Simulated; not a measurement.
# Run report: CH6CuNO, molecular dynamics (part 1 of 2)

- system: CH6CuNO (Cu(NH3)(OMe))
- method: RKS BLYP/6-31G*

The geometry comes from this level: PBE-D4/def2-SVP. Figures and captions count atoms from 1; the log counts them from 0 in places.

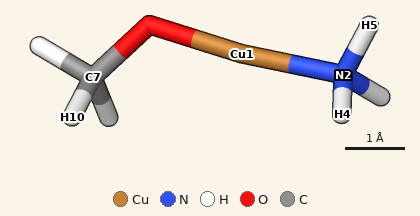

The input geometry (stick view, seen at a tilt; atoms are numbered from 1 in the order of the input). Sticks mark near contacts. Bond lengths as drawn: Cu–N 1.92 Å, Cu–O 1.79 Å, C–H 1.12 to 1.13 Å, C–O 1.39 Å and H–N 1.03 Å.

Input file:
```yaml
crystal:
  periodic: [false, false, false]
  atoms:
    - {symbol: Cu, position_ang: [-0.013716, -0.487765, 0.391349]}
    - {symbol: N, position_ang: [0.041318, -0.662187, 2.306859]}
    - {symbol: H, position_ang: [-0.840859, -0.371634, 2.756658]}
    - {symbol: H, position_ang: [0.788533, -0.089695, 2.729402]}
    - {symbol: H, position_ang: [0.214960, -1.635688, 2.603871]}
    - {symbol: O, position_ang: [-0.065593, -0.495952, -1.394094]}
    - {symbol: C, position_ang: [-0.037393, 0.665345, -2.149320]}
    - {symbol: H, position_ang: [-0.914326, 1.356204, -1.996218]}
    - {symbol: H, position_ang: [-0.049636, 0.413242, -3.243161]}
    - {symbol: H, position_ang: [0.876711, 1.308140, -2.005336]}
basis:
  gaussian: {orbitals: "6-31G*"}
hamiltonian: {xc: {name: BLYP}}
md: {timestep: 0.5 fs, n_steps: 15, ensemble: nvt_nose_hoover, temperature: 1000, initial_velocities: maxwell_boltzmann, seed: 564}
scf: {omitted_lower_state_checks: [starts]}
```

Hardware: 2 CPU threads, shared host.

Command:
```bash
dft run in.yaml --threads 2 --pin off --events-out ev --progress --plain --max-ram 32768MiB --backend cpu
```

What the program printed:
```
Functional definition: BLYP
  name "BLYP"
  cite "Becke, Phys. Rev. A 38, 3098 (1988) doi:10.1103/PhysRevA.38.3098"
  cite "Lee, Yang & Parr, Phys. Rev. B 37, 785 (1988) doi:10.1103/PhysRevB.37.785"
  parameter beta = 0.0042
  parameter a = 0.04918
  parameter b = 0.132
  parameter c = 0.2533
  parameter d = 0.349
  exchange = b88_x(beta = beta)
  correlation = lyp_c(a = a, b = b, c = c, d = d)
these checks for a lower state are left out or cut short: starts
1120 factors; their error is unknown
mean field evaluation 1: about -49290.7105 eV, gradient 8.7e1 eV
mean field evaluation 2: about -48707.0043 eV, gradient 5.8e2 eV
mean field evaluation 4: about -49297.3625 eV, gradient 7.5e1 eV
mean field evaluation 8: about -49305.8179 eV, gradient 6.5e-1 eV
mean field evaluation 16: about -49305.7763 eV, gradient 6.4e-4 eV
mean field -49305.77626836 eV, -1811.9538572067 hartree, gradient 1.8e-5 eV, S^2 0.000000; 0 other end points of the search recorded, 0 dependent functions left out
the calculation of the forces begins
reference -49305.77663532 eV, -1811.9538706922 hartree; 28, 28 occupied and 65, 65 virtual orbitals, 1120 factors
md step     0: t =     0.00 fs  T =  1000.0 K  F+E_penalty+E_count = -49305.77626836 eV  E_kin = 1.034080 eV  conserved = -49304.74218837 eV  (30 SCF iters)
these checks for a lower state are left out or cut short: starts, cluster_reference, orbital_swaps, neighbouring_geometries, increment
1120 factors; their error is unknown
mean field -49305.73389823 eV, -1811.9523001332 hartree, gradient 2.5e-5 eV, S^2 0.000000; 0 other end points of the search recorded, 0 dependent functions left out
[... from here on the field's lines of each further geometry are left out, up to the last ...]
md step     1: t =     0.50 fs  T =   959.6 K  F+E_penalty+E_count = -49305.73389823 eV  E_kin = 0.992268 eV  conserved = -49304.74163082 eV  (32 SCF iters)
md step     2: t =     1.00 fs  T =   866.7 K  F+E_penalty+E_count = -49305.63582770 eV  E_kin = 0.896221 eV  conserved = -49304.73960975 eV  (32 SCF iters)
md step     3: t =     1.50 fs  T =   752.5 K  F+E_penalty+E_count = -49305.51492868 eV  E_kin = 0.778181 eV  conserved = -49304.73675827 eV  (34 SCF iters)
md step     4: t =     2.00 fs  T =   658.5 K  F+E_penalty+E_count = -49305.41555707 eV  E_kin = 0.680956 eV  conserved = -49304.73462660 eV  (34 SCF iters)
md step     5: t =     2.50 fs  T =   614.9 K  F+E_penalty+E_count = -49305.37033227 eV  E_kin = 0.635847 eV  conserved = -49304.73453653 eV  (34 SCF iters)
md step     6: t =     3.00 fs  T =   623.8 K  F+E_penalty+E_count = -49305.38116097 eV  E_kin = 0.645058 eV  conserved = -49304.73619095 eV  (34 SCF iters)
md step     7: t =     3.50 fs  T =   662.6 K  F+E_penalty+E_count = -49305.42317988 eV  E_kin = 0.685204 eV  conserved = -49304.73811457 eV  (34 SCF iters)
md step     8: t =     4.00 fs  T =   702.8 K  F+E_penalty+E_count = -49305.46580255 eV  E_kin = 0.726762 eV  conserved = -49304.73924500 eV  (34 SCF iters)
md step     9: t =     4.50 fs  T =   725.2 K  F+E_penalty+E_count = -49305.48912909 eV  E_kin = 0.749894 eV  conserved = -49304.73951871 eV  (34 SCF iters)
md step    10: t =     5.00 fs  T =   722.8 K  F+E_penalty+E_count = -49305.48636381 eV  E_kin = 0.747403 eV  conserved = -49304.73933605 eV  (34 SCF iters)
md step    11: t =     5.50 fs  T =   696.5 K  F+E_penalty+E_count = -49305.45874122 eV  E_kin = 0.720225 eV  conserved = -49304.73899079 eV  (34 SCF iters)
md step    12: t =     6.00 fs  T =   651.1 K  F+E_penalty+E_count = -49305.41120165 eV  E_kin = 0.673261 eV  conserved = -49304.73852096 eV  (34 SCF iters)
md step    13: t =     6.50 fs  T =   594.0 K  F+E_penalty+E_count = -49305.35144849 eV  E_kin = 0.614294 eV  conserved = -49304.73784327 eV  (34 SCF iters)
md step    14: t =     7.00 fs  T =   536.2 K  F+E_penalty+E_count = -49305.29068208 eV  E_kin = 0.554522 eV  conserved = -49304.73695923 eV  (34 SCF iters)
the calculation of the forces begins
reference -49305.24347115 eV, -1811.9342772705 hartree; 28, 28 occupied and 65, 65 virtual orbitals, 1120 factors
these checks for a lower state are left out or cut short: starts
1120 factors; their error is unknown
mean field -49305.24311148 eV, -1811.9342640528 hartree, gradient 1.4e-5 eV, S^2 0.000000; 0 other end points of the search recorded, 0 dependent functions left out
the calculation of the forces begins
reference -49305.24347115 eV, -1811.9342772705 hartree; 28, 28 occupied and 65, 65 virtual orbitals, 1120 factors
md step    15: t =     7.50 fs  T =   491.2 K  F+E_penalty+E_count = -49305.24311148 eV  E_kin = 0.507949 eV  conserved = -49304.73607380 eV  (13 SCF iters)
```

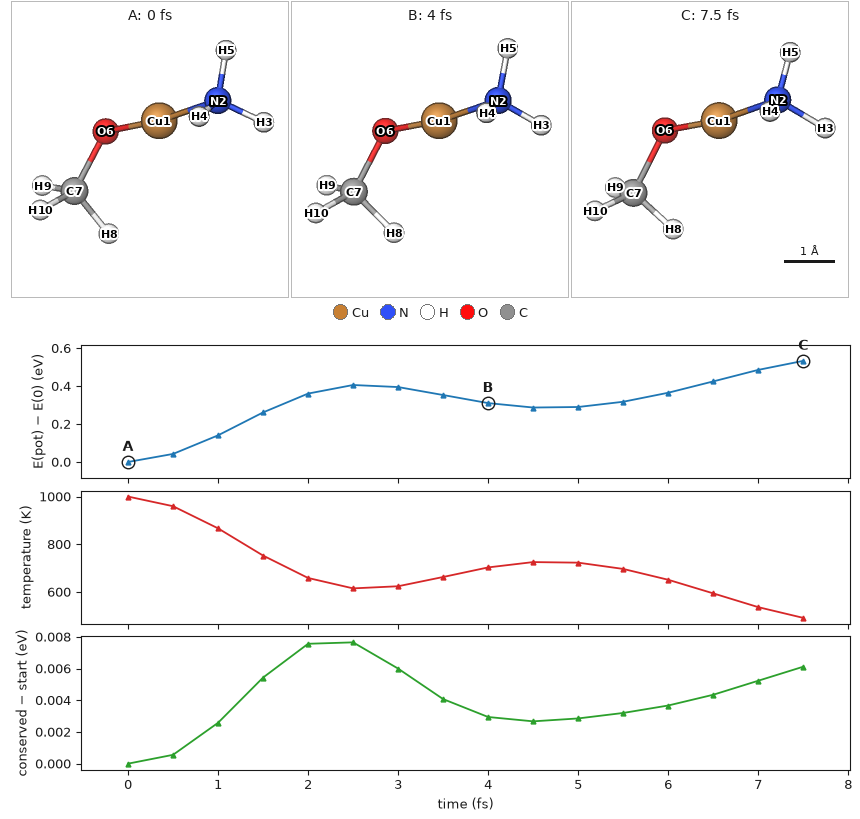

Frames of the molecular dynamics (ball-and-stick, seen at a tilt) above the curves, on which the letters mark them. The trajectory kept here has 16 frames over 7.5 fs. The temperature starts at 1000 K, ranges from 491 to 1000 K and averages 640 K over the second half. The potential energy ends 0.533 eV above its first value. The conserved quantity stays within 0.0077 eV. After an unweighted best fit of the last frame on the first, the root-mean-square displacement is 0.17 Å.

```
Total energy: -49305.24347115 eV, -1811.9342772705 hartree
Atom 0 at    -0.029910    -0.495287     0.367129 Å, force     0.605824     0.324754     1.634575 eV/Å
Atom 1 at     0.078779    -0.652661     2.352967 Å, force    -2.337740     2.776482     0.073034 eV/Å
Atom 2 at    -0.934104    -0.271448     2.701899 Å, force     2.447724    -1.136568    -0.697280 eV/Å
Atom 3 at     0.744156    -0.162749     3.011360 Å, force    -0.287899     0.138958    -1.034479 eV/Å
Atom 4 at     0.160927    -1.585974     2.684490 Å, force    -0.272289    -1.886456     0.356155 eV/Å
Atom 5 at    -0.010625    -0.498398    -1.347166 Å, force     0.520969    -0.138301    -0.852920 eV/Å
Atom 6 at    -0.039677     0.696190    -2.177902 Å, force    -0.733299    -0.798450     2.329006 eV/Å
Atom 7 at    -0.782911     1.329272    -1.702652 Å, force    -0.674517     0.742433    -0.469265 eV/Å
Atom 8 at    -0.317468     0.391898    -3.159891 Å, force    -0.407679    -0.155376    -1.296071 eV/Å
Atom 9 at     0.859886     1.292707    -2.208115 Å, force     1.138907     0.132525    -0.042754 eV/Å
Dipole moment:    -0.014427     0.062956     1.267570 e Å
Checks for a lower state left out: starts
```

Trajectory as extended XYZ (Å, eV, eV/Å), 16 frames, from step=0 to step=15:
```
10
Properties=species:S:1:pos:R:3:forces:R:3 step=0 time_fs=0.0 energy=-49305.77627 temperature=1000.0
Cu   -0.0137   -0.4878    0.3913   -0.0032   0.0605  -0.2362
N     0.0413   -0.6622    2.3069   -0.0362   0.0653  -0.9476
H    -0.8409   -0.3716    2.7567   -0.0231   0.0081   0.0515
H     0.7885   -0.0897    2.7294    0.0173   0.0091   0.0481
H     0.2150   -1.6357    2.6039    0.0164  -0.0624   0.0532
O    -0.0656   -0.4960   -1.3941    0.0105  -0.7499   1.4439
C    -0.0374    0.6653   -2.1493    0.0321   1.1626  -0.7617
H    -0.9143    1.3562   -1.9962    0.1653  -0.2409   0.0357
H    -0.0496    0.4132   -3.2432   -0.0008  -0.0206   0.2782
H     0.8767    1.3081   -2.0053   -0.1783  -0.2318   0.0349
10
Properties=species:S:1:pos:R:3:forces:R:3 step=1 time_fs=0.5 energy=-49305.73390 temperature=959.6
Cu   -0.0149   -0.4883    0.3896    0.0583   0.0688  -0.1103
N     0.0417   -0.6598    2.3114    0.9805  -0.8739  -1.3216
H    -0.8188   -0.3694    2.7388   -1.0830   0.2736   0.5626
H     0.7813   -0.0999    2.7526    0.1971   0.1517   0.0407
H     0.2202   -1.6472    2.6154   -0.1607   0.4638  -0.1296
O    -0.0622   -0.4958   -1.3915    0.0699  -0.6428   1.2837
C    -0.0371    0.6659   -2.1505    0.0173   1.2626  -0.9203
H    -0.9144    1.3624   -1.9657    0.3417  -0.3756  -0.1293
H    -0.0689    0.4032   -3.2602    0.0075   0.1635   0.7583
H     0.8865    1.3220   -2.0169   -0.4287  -0.4917  -0.0340
10
Properties=species:S:1:pos:R:3:forces:R:3 step=2 time_fs=1.0 energy=-49305.63583 temperature=866.7
Cu   -0.0160   -0.4888    0.3879    0.1197   0.0781   0.0199
N     0.0423   -0.6575    2.3158    2.0743  -1.7281  -1.7196
H    -0.7992   -0.3665    2.7222   -2.2029   0.5721   1.0780
H     0.7745   -0.1097    2.7758    0.3454   0.2710   0.0249
H     0.2251   -1.6577    2.6266   -0.3236   0.8945  -0.2843
O    -0.0588   -0.4957   -1.3888    0.1263  -0.5368   1.1135
C    -0.0369    0.6667   -2.1518   -0.0286   1.3263  -1.0018
H    -0.9137    1.3678   -1.9355    0.4941  -0.4907  -0.2965
H    -0.0882    0.3935   -3.2754    0.0286   0.3264   1.1534
H     0.8953    1.3347   -2.0285   -0.6334  -0.7129  -0.0875
10
Properties=species:S:1:pos:R:3:forces:R:3 step=3 time_fs=1.5 energy=-49305.51493 temperature=752.5
Cu   -0.0172   -0.4894    0.3861    0.1802   0.0888   0.1526
N     0.0432   -0.6555    2.3199    3.0258  -2.3994  -2.0297
H    -0.7850   -0.3622    2.7083   -3.1541   0.8318   1.4899
H     0.7686   -0.1189    2.7991    0.4462   0.3592  -0.0071
H     0.2292   -1.6660    2.6372   -0.4652   1.2118  -0.4057
O    -0.0554   -0.4957   -1.3859    0.1793  -0.4368   0.9372
C    -0.0366    0.6678   -2.1533   -0.0967   1.3515  -1.0098
H    -0.9118    1.3719   -1.9060    0.6146  -0.5799  -0.4595
H    -0.1074    0.3846   -3.2879    0.0576   0.4643   1.4579
H     0.9026    1.3456   -2.0404   -0.7878  -0.8913  -0.1260
10
Properties=species:S:1:pos:R:3:forces:R:3 step=4 time_fs=2.0 energy=-49305.41556 temperature=658.5
Cu   -0.0183   -0.4899    0.3844    0.2393   0.1013   0.2858
N     0.0447   -0.6539    2.3236    3.5705  -2.7867  -2.1308
H    -0.7783   -0.3560    2.6979   -3.6670   0.9587   1.6844
H     0.7637   -0.1272    2.8224    0.4899   0.4129  -0.0612
H     0.2322   -1.6714    2.6467   -0.5806   1.4118  -0.4931
O    -0.0520   -0.4957   -1.3829    0.2287  -0.3472   0.7588
C    -0.0364    0.6691   -2.1550   -0.1785   1.3383  -0.9539
H    -0.9085    1.3747   -1.8777    0.6986  -0.6389  -0.6122
H    -0.1265    0.3769   -3.2969    0.0900   0.5756   1.6732
H     0.9080    1.3545   -2.0525   -0.8908  -1.0258  -0.1511
```

The run behind this (10 atoms in its input) needed 26 s (wall time) on 2 threads of AMD EPYC 7R13. The machine was shared, and the program was a development build.
